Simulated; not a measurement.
# Relaxation around C on the O site in La₂O₃

C on the O site in La₂O₃, a crystal with space group P3̄m1: charge state −2, in a supercell of 90 atoms. The atoms were relaxed with PBEsol.

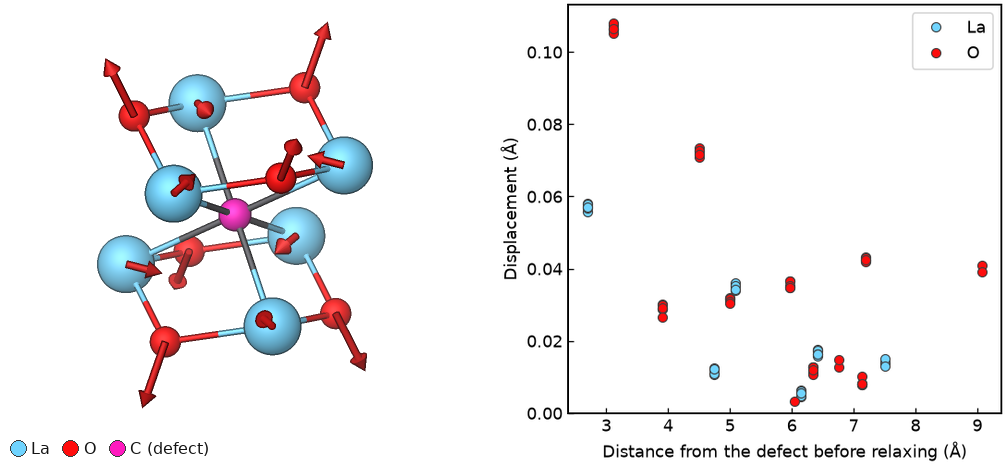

Left: the surroundings of the defect before relaxing, with arrows 14 times as long as the displacements. Right: how far each other atom moves.

The nearest neighbours of the C atom are six La. Their distance from it shrinks from 2.70 to 2.66 Å on average. The largest displacement of another atom is 0.11 Å; beyond 5.9 Å, half the shortest distance between a defect and its periodic image, no atom moves by more than 0.05 Å.

Measured cost: 3.9 min on 4 threads of Arm Neoverse V2, shared host (relaxation of atoms, PBEsol, La36CO53, 90 atoms, charge -2, k-mesh 1×1×1, cutoff 420 eV).
